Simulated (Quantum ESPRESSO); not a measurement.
# Band structure of BeS

BeS, cubic, space group F4̄3m (No. 216), with a = 4.850 Å. The bands below were taken from a PBE calculation by Quantum ESPRESSO (a plane-wave cutoff of 1034 eV). Dots are the computed points. Zero is the top of the valence band.

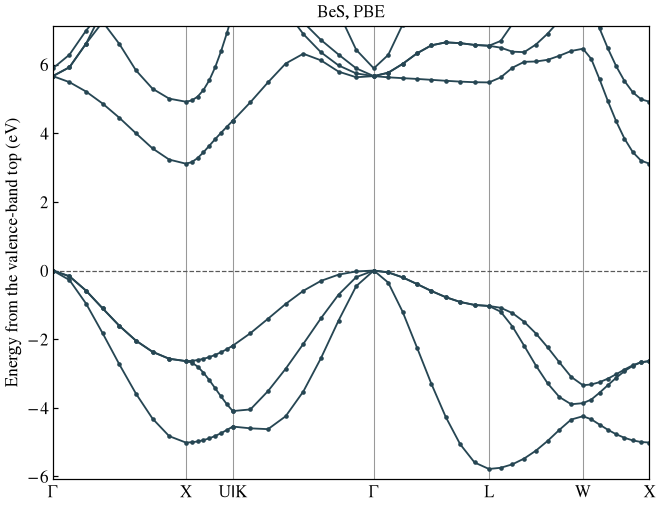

Along this path the valence-band top lies at Γ and the conduction-band bottom at X. That makes an indirect gap of 3.11 eV. Vertical transitions start at 5.66 eV, between Γ and X (about 13 % of the way from Γ). The top valence bands (3 of them) reach down to −5.8 eV. Gaps from PBE tend to fall short of measured ones, often by a third or more.

Measured cost of this study's runs, whether or not they are used above (Quantum ESPRESSO's pw.x, PBE, BeS, 2 atoms, cutoff 76 Ry), all on 4 MPI ranks of Arm Neoverse V1, shared host:

| run | k-mesh | wall time |
| --- | --- | --- |
| SCF | 8×8×8 | 3.5 s |
| bands at fixed density | – | 2.8 s |

Each time is that of one step. Some steps read the files of earlier runs, which need not all be listed here.

[This study's Quantum ESPRESSO runs used version 7.5.]
